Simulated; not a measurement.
# How MoS₂ absorbs light

MoS₂, hexagonal, space group P6₃/mmc (No. 194), with a = 3.142 Å and c = 12.579 Å. The run used PBEsol, from independent transitions between the bands, on a mesh of 12 × 12 × 2 k-points with the bands interpolated in between, with Gaussian lines of 0.17 eV full width. The curve follows from the dielectric function for the field across the optic axis.

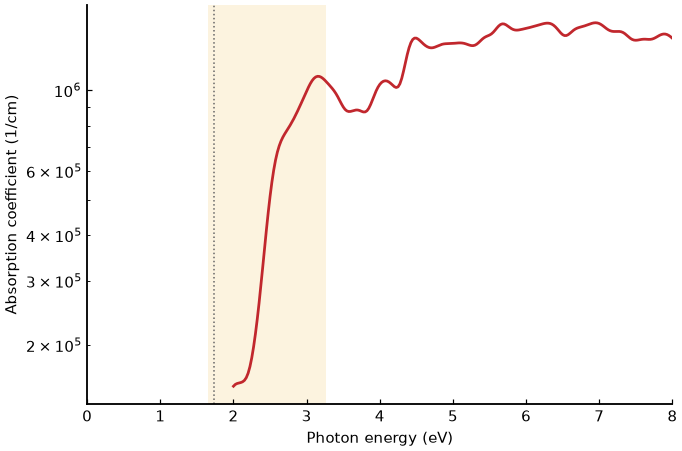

The dotted line marks the smallest vertical gap, 1.74 eV. The absorption curve is drawn from 2.0 eV on, since nearer the gap the width of the lines shapes it. At 3.0 eV the coefficient is 990000 per cm, so the intensity falls to 1/e within 10.1 nm. Visible light is shaded.

Local fields are left out. The smallest gap of all, 0.98 eV, is indirect; the weak absorption that sets in there needs phonons and is missing here. PBEsol as a rule gives too small gaps, so direct absorption probably starts at a higher energy in the real crystal.

Unless a measurement is named, the values are calculated.

Cost of the run (SCF, optical response and bands, PBEsol, MoS2, 6 atoms, k-mesh 8×8×2, cutoff 420 eV, dense mesh 12×12×2): 93 s of wall time on 4 threads of AMD EPYC (Zen 3), shared host.
